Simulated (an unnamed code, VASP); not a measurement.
# BaO: VASP beside the unnamed code

Wanted: the spread between two codes on one cell, functional and k mesh. The cell comes out of the VASP series on this material, whose earlier steps may have relaxed, scaled or displaced it; both programs get it as it stands.

Calculated with the unnamed code; plane waves, with VASP 6.6.1 beside it; relaxation of cell and atoms at LDA and band structure at HSE06.

**1. The structure**

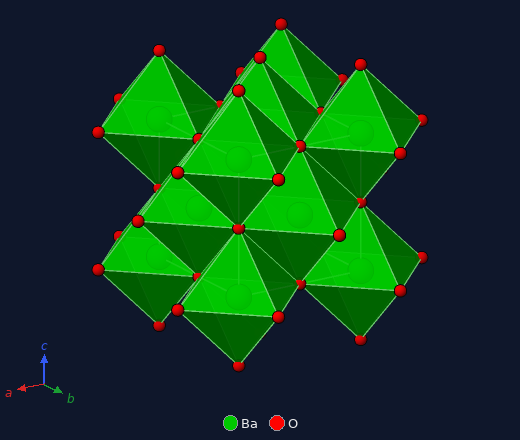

Start, viewed from a free direction; barium green, oxygen red. This picture shows the conventional cell, with its axes. Some periodic images of atoms are drawn too.

Structure file:

```xyz
2
Lattice="0.0000 2.7402 2.7402 2.7402 0.0000 2.7402 2.7402 2.7402 0.0000" Properties=species:S:1:pos:R:3 pbc="T T T"
Ba    0.0000    0.0000    0.0000
O     2.7402    2.7402    2.7402
```

**2. VASP: relaxation of cell and atoms, LDA**

The relaxed volume is the usual yardstick between codes: its relative difference is about their pressure difference at one cell divided by the bulk modulus.

Lines of VASP's logs that name or quote its potential files are left out.

Input file INCAR:

```
SYSTEM = BaO
PREC = Accurate
ENCUT = 520
EDIFF = 1E-06
NELM = 100
ISMEAR = 0
SIGMA = 0.03
LREAL = .FALSE.
ALGO = Normal
GGA = CA
NBANDS = 14
LORBIT = 11
LWAVE = .FALSE.
LCHARG = .FALSE.
KPAR = 4
IBRION = 2
NSW = 50
ISIF = 3
EDIFFG = -0.006
```

Input file POSCAR:

```
BaO
1.0
    0.0000000000      2.7401539129      2.7401539129
    2.7401539129      0.0000000000      2.7401539129
    2.7401539129      2.7401539129      0.0000000000
Ba O
1 1
Direct
    0.0000000000      0.0000000000      0.0000000000
    0.5000000000      0.5000000000      0.5000000000
```

Input file KPOINTS:

```
Automatic mesh
0
Gamma
6 6 6
0 0 0
```

Potentials, in the order of the species: Ba_sv and O (LDA family, release 64).

Launch:

```sh
$ mpirun -np 4 vasp_std
```

Numbers of over 12 decimals in the logs are rounded to 6 here.

Output:

```text
[banner, memory and clock lines left out]
running    4 mpi-ranks, on    1 nodes
 distrk:  each k-point on    1 cores,    4 groups
 distr:  one band on    1 cores,    1 groups

 POSCAR found type information on POSCAR BaO
 POSCAR found :  2 types and       2 ions
 LDA part: xc-table for (Slater(with rela. corr.)+CA(PZ))
 , standard interpolation
 POSCAR, INCAR and KPOINTS ok, starting setup
 FFT: planning ... GRIDC
 FFT: planning ... GRID_SOFT
 FFT: planning ... GRID
 WAVECAR not read
 entering main loop
       N       E                     dE             d eps       ncg     rms          rms(c)
DAV:   1     0.744118072412E+02    0.74412E+02   -0.80263E+03   448   0.107E+03
DAV:   2    -0.120604390594E+02   -0.86472E+02   -0.77255E+02   638   0.205E+02
DAV:   3    -0.156485274442E+02   -0.35881E+01   -0.35676E+01   544   0.413E+01
DAV:   4    -0.156931061478E+02   -0.44579E-01   -0.44566E-01   554   0.486E+00
DAV:   5    -0.156946680562E+02   -0.15619E-02   -0.15561E-02   548   0.624E-01    0.954E+00
DAV:   6    -0.134388815870E+02    0.22558E+01   -0.90914E+00   454   0.235E+01    0.654E+00
DAV:   7    -0.131728966171E+02    0.26598E+00   -0.77260E-01   528   0.689E+00    0.230E+00
DAV:   8    -0.131115345163E+02    0.61362E-01   -0.10715E-01   502   0.311E+00    0.606E-01
DAV:   9    -0.131105444866E+02    0.99003E-03   -0.92056E-03   550   0.803E-01    0.196E-01
DAV:  10    -0.131106394220E+02   -0.94935E-04   -0.12512E-03   466   0.308E-01    0.640E-02
DAV:  11    -0.131105914020E+02    0.48020E-04   -0.18447E-04   484   0.136E-01    0.306E-02
DAV:  12    -0.131105848851E+02    0.65169E-05   -0.92276E-06   516   0.292E-02    0.149E-03
DAV:  13    -0.131105848933E+02   -0.81582E-08   -0.39873E-07   284   0.524E-03
   1 F= -.13110585E+02 E0= -.13110585E+02  d E =-.131106E+02
 curvature:   0.00 expect dE= 0.000E+00 dE for cont linesearch  0.000E+00
 trial: gam= 0.00000 g(F)=  0.802E-60 g(S)=  0.320E-07 ort = 0.000E+00 (trialstep = 0.100E+01)
 search vector abs. value=  0.321E-07
 reached required accuracy - stopping structural energy minimisation
```

OUTCAR, selected parts (step 2):

```text
ion  position               nearest neighbor table
   1  0.000  0.000  0.000-   2 2.74   2 2.74   2 2.74   2 2.74   2 2.74   2 2.74
   2  0.500  0.500  0.500-   1 2.74   1 2.74   1 2.74   1 2.74   1 2.74   1 2.74

  LATTYP: Found a face centered cubic cell.
 ALAT       =     5.4803078258

 Subroutine GETGRP returns: Found 48 space group operations
 (whereof 48 operations were pure point group operations)

The static configuration has the point symmetry O_h .

 Found     16 irreducible k-points:

   k-points           NKPTS =     16   k-points in BZ     NKDIM =     16   number of bands    NBANDS=     14

   dimension x,y,z NGX =    30 NGY =   30 NGZ =   30
   dimension x,y,z NGXF=    60 NGYF=   60 NGZF=   60

   ENCUT  =  520.0 eV  38.22 Ry    6.18 a.u.   7.21  7.21  7.21*2*pi/ulx,y,z

   NELECT =      16.0000    total number of electrons

 k-points in reciprocal lattice and weights: Automatic mesh
   0.00000000  0.00000000  0.00000000       0.005
   0.16666667  0.00000000  0.00000000       0.037
   0.33333333  0.00000000  0.00000000       0.037
   0.50000000  0.00000000  0.00000000       0.019
   0.16666667  0.16666667  0.00000000       0.028
   0.33333333  0.16666667  0.00000000       0.111
   0.50000000  0.16666667  0.00000000       0.111
  -0.33333333  0.16666667  0.00000000       0.111
  -0.16666667  0.16666667  0.00000000       0.056
[...]
-0.33333333  0.33333333  0.16666667       0.111
  -0.33333333  0.50000000  0.16666667       0.056

 average (electrostatic) potential at core
       1 -34.9487       2 -71.8633

 E-fermi :   1.9470

 k-point     1 :       0.0000    0.0000    0.0000
  band No.  band energies     occupation
    ...
      4      -8.4403      2.00000
      5      -8.4403      2.00000
      6       1.3187      2.00000
      7       1.3187      2.00000
      8       1.3187      2.00000
      9       5.2259      0.00000
     10       6.3437      0.00000
     11       6.3437      0.00000
     12       6.3437      0.00000
     13       8.7407      0.00000
    ...

 k-point     2 :       0.1667    0.0000    0.0000
  band No.  band energies     occupation
    ...
      4      -8.4744      2.00000
      5      -8.4744      2.00000
      6       0.7402      2.00000
      7       0.9595      2.00000
      8       0.9595      2.00000
      9       6.0541      0.00000
     10       6.4546      0.00000
     11       6.8769      0.00000
     12       6.8769      0.00000
     13       9.4669      0.00000
    ...

 k-point     3 :       0.3333    0.0000    0.0000
  band No.  band energies     occupation
    ...
      4      -8.5399      2.00000
      5      -8.5399      2.00000
      6      -0.0988      2.00000
      7       0.3590      2.00000
      8       0.3590      2.00000
      9       6.2849      0.00000
     10       8.1699      0.00000
     11       8.1699      0.00000
     12       8.6696      0.00000
     13      11.0815      0.00000
    ...

  Total        0.0006645      0.0006645      0.0006645      0.0000000     -0.0000000      0.0000000
  in kB        0.0258723      0.0258723      0.0258723      0.0000000     -0.0000000      0.0000000
  external PRESSURE =       0.0258723 kB  Pullay stress =       0.0000000 kB

  energy-cutoff  :      520.00
  volume of cell :       41.15
      direct lattice vectors                 reciprocal lattice vectors
     0.000000000  2.740153913  2.740153913    -0.182471502  0.182471502  0.182471502
     2.740153913  0.000000000  2.740153913     0.182471502 -0.182471502  0.182471502
     2.740153913  2.740153913  0.000000000     0.182471502  0.182471502 -0.182471502

 POSITION                                       TOTAL-FORCE (eV/Angst)
 -----------------------------------------------------------------------------------
      0.00000      0.00000      0.00000        -0.000000     -0.000000     -0.000000
      2.74015      2.74015      2.74015         0.000000      0.000000      0.000000
 -----------------------------------------------------------------------------------
    total drift:                                0.000000      0.000000      0.000000

  FREE ENERGIE OF THE ION-ELECTRON SYSTEM (eV)
  ---------------------------------------------------
  free  energy   TOTEN  =       -13.1105848933 eV

  energy  without entropy=      -13.1105848933  energy(sigma->0) =      -13.11058489

 reached required accuracy - stopping structural energy minimisation

 total charge
# of ion       s       p       d       tot
------------------------------------------
    1        2.018   5.615   0.362   7.995
    2        1.549   3.369   0.000   4.918
--------------------------------------------------
tot          3.567   8.984   0.362  12.913

[... 3 further parts left out ...]
```

CONTCAR:

```
BaO
   1.00000000000000
     0.0000000000000000    2.7401539128999999    2.7401539128999999
     2.7401539128999999    0.0000000000000000    2.7401539128999999
     2.7401539128999999    2.7401539128999999    0.0000000000000000
  Ba              O
     1     1
Direct
     0.0000000000000000    0.0000000000000000    0.0000000000000000
     0.5000000000000000    0.5000000000000000    0.5000000000000000
```

**3. The unnamed code: relaxation of cell and atoms, LDA**

The unnamed code runs on its default PAW (the set named soft_2) files.

The same cell, functional (in two slightly different forms), mesh and smearing now go to the unnamed code, which takes its cutoff from its data sets.

Input file input.yaml:

```yaml
crystal:
  lattice:
    - [0.0, 2.7401539129, 2.7401539129]
    - [2.7401539129, 0.0, 2.7401539129]
    - [2.7401539129, 2.7401539129, 0.0]
  atoms:
    - { symbol: Ba, position: [0.0, 0.0, 0.0] }
    - { symbol: O, position: [0.5, 0.5, 0.5] }
hamiltonian:
  xc: lda
  pseudopotentials: { kind: paw }
kpoints:
  mp_grid: { grid: [6, 6, 6] }
scf:
  occupations: { method: gaussian, width: 0.03 }
relax:
  f_tol: 0.01
  max_steps: 60
  cell: { stress_tol: 0.05 }
output:
  forces: true
  stress: true
```

Launch:

```sh
$ dft run input.yaml --threads 4 --pin off --max-ram 9216MiB --backend cpu --events-out ev --progress --plain --runs-dir out
```

Output:

```text
Engine: dft, aarch64-unknown-linux-gnu
Pseudopotentials: kind: paw
Pseudopotential: Ba, paw, valence charge 10, recommended cutoff 420 eV (normal), Ba.paw
Pseudopotential: O, paw, valence charge 6, recommended cutoff 420 eV (normal), O.paw
Functional definition: SPW92
  exchange = slater_x
  correlation = pw_c
Crystal: 2 atoms, lattice volume = 41.149 Å³
Basis set: ecut = 420 eV, 821 PW (Γ)
Bands: 12, of which v1, the nominal top of the filled ones, is band 8 counted from 1 (7 counted from 0)
Symmetry: 48 space group operations
Space group: Fm-3m (ITA 225), of the structure as read, at distance tolerance 3.5e-5 Å
k-points: 16 of 216
Non-local potential: Ba, projectors of the file, l = 0: 3, l = 1: 2, l = 2: 2, l = 3: 2
Non-local potential: O, projectors of the file, l = 0: 2, l = 1: 2, l = 2: 1
PAW form: soft (Blöchl's): semilocal exchange-correlation on the pseudo side does not see the compensation charge
PAW frozen core: Ba, regenerated for the run's functional, and the local potential with it (the file was generated under x = pbe(κ = 0.804, μ = 0.219515), c = pbe(β = 0.066725))
PAW frozen core: O, regenerated for the run's functional, and the local potential with it (the file was generated under x = pbe(κ = 0.804, μ = 0.219515), c = pbe(β = 0.066725))
PAW one-centre angular grid: Ba, 194 points (default); XC on 64 Gauss nodes
PAW one-centre angular grid: O, 110 points (default); XC on 64 Gauss nodes
Initial density: superposition of atomic densities (neutral atoms: chi_scale 0, normalization atom), corrected by the library's trained network
Initial wavefunctions: pseudopotential atomic-orbital guess
Functional: x = slater, c = lda
SCF iter   1: F=—  HF=-6337.615795 eV  |F-HF|=—  |Δ(HF+E_count)|=         —  Δρ=1.45e-2  dr2=9.48e-2  ethr=1.77e-3  ⟨swp⟩=8.6  Hψ=1588  notcnv=0
preconditioner: auto → none  [insulator: Δε(μ)=1.536 eV  Ē_g=13.128 eV  σ=0.030 eV  W_gap=1.00  n_scr=14 (ndim 8)  ℏωp=21.7 eV  f_vac=0.000  D(μ)=0.00/eV (n_scr^D=0)  ε∞_Penn≈3.7]
SCF iter   2: F=—  HF=-6337.595427 eV  |F-HF|=—  |Δ(HF+E_count)|=   2.04e-2  Δρ=2.98e-3  dr2=4.17e-3  ethr=5.92e-4  ⟨swp⟩=2.5  Hψ=414  notcnv=0
SCF iter   3: F=—  HF=-6337.594670 eV  |F-HF|=—  |Δ(HF+E_count)|=   7.58e-4  Δρ=8.07e-4  dr2=1.04e-4  ethr=2.61e-5  ⟨swp⟩=2.0  Hψ=269  notcnv=0
SCF iter   4: F=—  HF=-6337.594641 eV  |F-HF|=—  |Δ(HF+E_count)|=   2.90e-5  Δρ=1.80e-4  dr2=1.19e-5  ethr=6.49e-7  ⟨swp⟩=2.0  Hψ=245  notcnv=0
SCF iter   5: F=—  HF=-6337.594637 eV  |F-HF|=—  |Δ(HF+E_count)|=   4.03e-6  Δρ=1.00e-5  dr2=2.61e-8  ethr=7.41e-8  ⟨swp⟩=2.0  Hψ=244  notcnv=0
SCF iter   6: F=-6337.594637 eV  HF=-6337.594637 eV  |F-HF|=1.29e-8  |Δ(HF+E_count)|=   9.89e-9  Δρ=5.97e-6  dr2=1.44e-8  ethr=1.63e-10  ⟨swp⟩=2.5  Hψ=729  notcnv=0
SCF 1 converged in 6 iterations: F = -6337.594637 eV  dr2 = 1.44e-8
  greatest PAW one-centre occupation: 0.956 electrons in one spin orbital (limit 2), on the Ba atom at site 0 (counted from 0), in its partial waves of l = 0
relax step   1: F+E_penalty+E_count = -6337.59463654 eV  Δ(F+E_penalty+E_count) = +0.000e0 eV  max|allowed force component| = 5.496e-29 eV/Å  Δτ_max = 0.0000 Å  P = -2.068 GPa  Ω = 41.149 Å³  (6 SCF iters, dr2 threshold 1.00e-7 eV, accepted)
[...]
relax step   2: F+E_penalty+E_count = -6337.57712896 eV  Δ(F+E_penalty+E_count) = +1.751e-2 eV  max|allowed force component| = 5.555e-30 eV/Å  Δτ_max = 0.0000 Å  P = +5.229 GPa  Ω = 38.100 Å³  energy of the carried Pulay correction = +8.002e-3 eV  (6 SCF iters, dr2 threshold 2.00e-7 eV, rejected (line search))
[...]
relax step   3: F+E_penalty+E_count = -6337.60346427 eV  Δ(F+E_penalty+E_count) = -8.828e-3 eV  max|allowed force component| = 8.710e-30 eV/Å  Δτ_max = 0.0000 Å  P = -0.177 GPa  Ω = 40.236 Å³  energy of the carried Pulay correction = +2.331e-3 eV  (6 SCF iters, accepted)
[...]
relax step   4: F+E_penalty+E_count = -6337.60372501 eV  Δ(F+E_penalty+E_count) = -2.607e-4 eV  max|allowed force component| = 8.086e-30 eV/Å  Δτ_max = 0.0000 Å  P = +0.007 GPa  Ω = 40.153 Å³  energy of the carried Pulay correction = +2.548e-3 eV  (6 SCF iters, dr2 threshold 7.87e-8 eV, accepted)
[...]
relax step   5: F+E_penalty+E_count = -6337.60152736 eV  Δ(F+E_penalty+E_count) = +2.198e-3 eV  max|allowed force component| = 9.729e-30 eV/Å  Δτ_max = 0.0000 Å  P = -0.087 GPa  Ω = 40.153 Å³  stress off target by 8.71e-2 GPa  SCF on the basis re-selected at this cell (its energy is not comparable with the rows above)  (6 SCF iters)
[...]
relax step   6: F+E_penalty+E_count = -6337.60163640 eV  Δ(F+E_penalty+E_count) = -1.090e-4 eV  max|allowed force component| = 9.466e-30 eV/Å  Δτ_max = 0.0000 Å  P = -0.003 GPa  Ω = 40.114 Å³  energy of the carried Pulay correction = +9.824e-5 eV  (7 SCF iters, dr2 threshold 1.90e-8 eV, accepted)
[...]
relax step   7: F+E_penalty+E_count = -6337.60163640 eV  Δ(F+E_penalty+E_count) = +7.276e-12 eV  max|allowed force component| = 5.654e-30 eV/Å  Δτ_max = 0.0000 Å  P = -0.005 GPa  Ω = 40.114 Å³  stress off target by 4.92e-3 GPa  SCF on the basis re-selected at this cell (its energy is not comparable with the rows above)  (8 SCF iters)
basis re-selected at this cell: Δ(F+E_penalty+E_count) = +7.276e-12 eV, ΔP = -0.002 GPa vs the last step (what re-selecting the basis moved, of the pressure what is left beyond the Pulay correction that the steps carried, after the strain that the cell walked since its last selection, with what the two solves' SCF thresholds leave and, on support functions, any second-order correction that the steps lacked; it is no  [...]
SCF converged after 8 iterations
Free energy (F): -6337.601636 eV
Harris-Foulkes:  -6337.601636 eV  (|F-HF|=1.36e-11)
Internal energy: -6337.601636 eV  (E = F + TS)
E sigma→0 (E₀):  -6337.601636 eV
Fermi energy:    9.857580 eV
--- Per-component energies (eV) ---
  E_band       = -8.008273
  E_kinetic    = 345.207330
  E_local      = -539.234607  (includes V_loc(G=0)·N_el)
  E_nonlocal   = 110.215163
  E_hartree    = 191.387956
  E_xc         = -241.652182
  E_vxc        = -232.006618  (∫ρ·V_xc dr)
  E_paw        = -5204.479115  (= ΣΔE_a)
  E_vpaw       = -74.967967  (= ΣTr[D̂ρ^β])
  E_aug_tail   = 0.002454  (compensation charges beyond the density's cutoff)
  E_ewald      = -999.428073
  E_core_change = 0.379437  (= ΣΔE_core)
  E_smearing   = -0.000000  (= −TS)
  E_closure    = 0.000000  (closes the sum)
  Σ components = -6337.601636   (vs F -6337.601636, Δ=0.00e0)
--- Forces (eV/Å), atoms counted from 1 ---
  atom   1  Ba     0.00000000    -0.00000000     0.00000000
  atom   2  O      0.00000000    -0.00000000    -0.00000000
  max |Σ_I F_I| component: 1.34e-29 eV/Å
--- Stress (GPa, compression-positive) ---
       -0.004918      -0.000000      -0.000000
       -0.000000      -0.004918      -0.000000
       -0.000000      -0.000000      -0.004918
  P = ⅓ Tr σ = -0.0049 GPa (-0.049 kbar)
--- Relaxed structure (5 steps of the walk, 4 accepted, 2 SCFs on fresh bases) ---
  F+E_penalty+E_count = -6337.60163640 eV   max|allowed force component| = 5.654e-30 eV/Å   (the final SCF, on the basis selected at the relaxed cell)
  cell:  # Å, volume = 40.1143 Å³
    - [0, 2.717000, 2.717000]
    - [2.717000, 0, 2.717000]
    - [2.717000, 2.717000, 0]
  atoms:
    - { symbol: Ba, position: [0, 0, 0] }
    - { symbol: O, position: [0.5, 0.5, 0.5] }
```

Wall time 3.1 s (4 threads of Arm Neoverse N1, shared host); peak memory 0.29 GiB; 8.3 s of CPU time.

**4. Comparison**

Known differences besides the PAW data sets themselves: the two LDA forms differ slightly; both relaxations stop at a tolerance, which leaves soft axes loose, and VASP keeps its plane-wave basis; the cutoff is 420 eV in the unnamed code and 520 eV in VASP; the unnamed code makes its cores anew for this functional, VASP keeps those of its LDA data sets; the unnamed code adds a Pulay correction to the stress that steers its cell, VASP none. Total energies have different zeros and are not compared.

Compared:

```csv
quantity,unnamed code,VASP,difference
volume (Å³),40.11,41.15,-2.51 %
"edge a after relaxation, in the typed setting (Å)",3.842,3.875,-0.85 %
```

The walks stopped with 0.00 GPa left in the unnamed code and 0.00 GPa in VASP; each walk ends within a tolerance, so the volume difference is uncertain by about these residues over the bulk modulus, most in soft cells.

A further unnamed-code single point at VASP's end cell gives -2.07 GPa where VASP has 0.00 GPa.

(Continued in part 2 of 2.)

[Lines on the potential files, build, host, timing and source positions are cut from VASP's logs without a mark.]

[Logs are printed without paths, hosts, clocks, repeated set-up lines and the standing remarks that a program may print on its own settings, such as how far it seeks lower states.]

[Hosts, paths, dates, database ids (printed as entryN), source tags and the programs' standing remarks are cut or masked in the printed files.]
